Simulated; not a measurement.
# The crystal structure of Rb₂PtC₂

Rb₂PtC₂, trigonal, space group P3̄m1 (No. 164), a = 5.341 Å and c = 5.197 Å. Cell and atoms were relaxed with PBEsol.

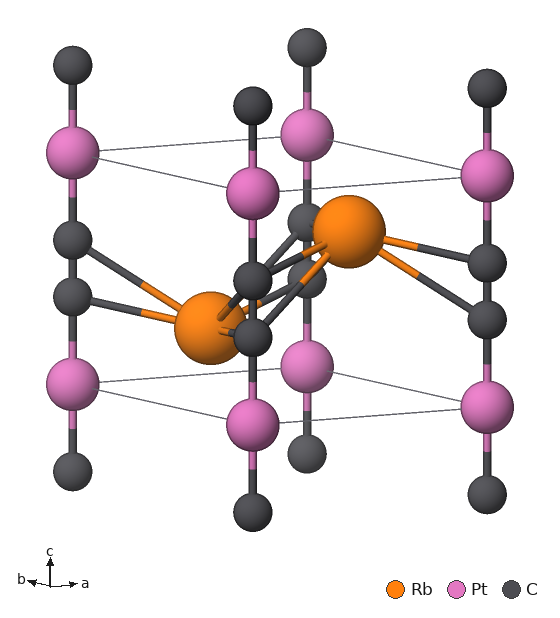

The frame is the conventional cell. Atoms beyond the cell are drawn where they complete the neighbours of those inside.

Each Rb has six C neighbours, three at 3.13 Å and three at 3.57 Å. Around each Pt lie two C, in a straight line, 1.96 Å away. Each C is bound to one C, one Pt and six Rb. Taken together, the bonds run through the whole crystal in three dimensions.

The conventional cell holds 1 formula unit in 128.4 Å³, which makes a density of 5.04 g/cm³. Whether Rb₂PtC₂ takes this structure at room conditions isn't tested here.

Measured cost: 6 s on 4 threads of Arm Neoverse V2, shared host (cell relaxation, PBEsol, Rb2PtC2, 5 atoms, k-mesh 6×6×6, cutoff 420 eV).
